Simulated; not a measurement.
# Electron–phonon coupling of Pt on finer and finer meshes

Pt (space group Fm3̄m, No. 225); a = 3.971 Å. Computed with PBE. λ is the coupling constant of electrons and phonons, and the mesh of the coupling is the one on which the scattering of electrons was summed.

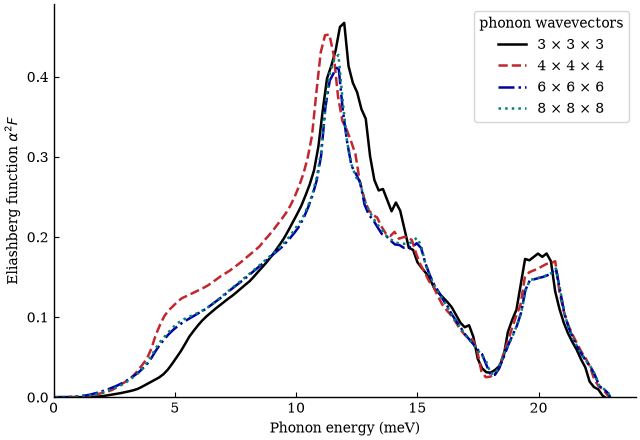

```
phonon wavevectors      k-points  mesh of the coupling      λ  resistivity at 300 K (μΩ cm)
         3 × 3 × 3     9 × 9 × 9          16 × 16 × 16  0.528                          9.61
         4 × 4 × 4  12 × 12 × 12          20 × 20 × 20  0.616                          9.92
         6 × 6 × 6  24 × 24 × 24          32 × 32 × 32  0.542                          9.14
         8 × 8 × 8  24 × 24 × 24          44 × 44 × 44  0.547                          9.00
```

From the coarsest to the finest set of meshes λ goes from 0.528 to 0.547; the last step changes it by 0.9 %. The table tells which of the meshes change from run to run. Halving the mesh of the coupling within the last run changes λ by 2 %, so it is settled no better than that. How far the last value still is from that of endlessly fine meshes can't be read off these runs.

Spin–orbit coupling is left out; with Pt in the crystal it can change these values noticeably.

Measured cost of the runs behind these results (DFPT phonons and electron-phonon coupling, PBE, Pt, 1 atom, cutoff 420 eV), all on 1 × NVIDIA GB200 (shared by up to 2 runs) with 16 threads of Arm Neoverse V2, shared host:

| k-mesh | q-mesh | dense mesh | wall time |
| --- | --- | --- | --- |
| 9×9×9 | 3×3×3 | 16×16×16 | 17 s |
| 12×12×12 | 4×4×4 | 20×20×20 | 30 s |
| 24×24×24 | 6×6×6 | 32×32×32 | 2.3 min |
| 24×24×24 | 8×8×8 | 44×44×44 | 8.3 min |
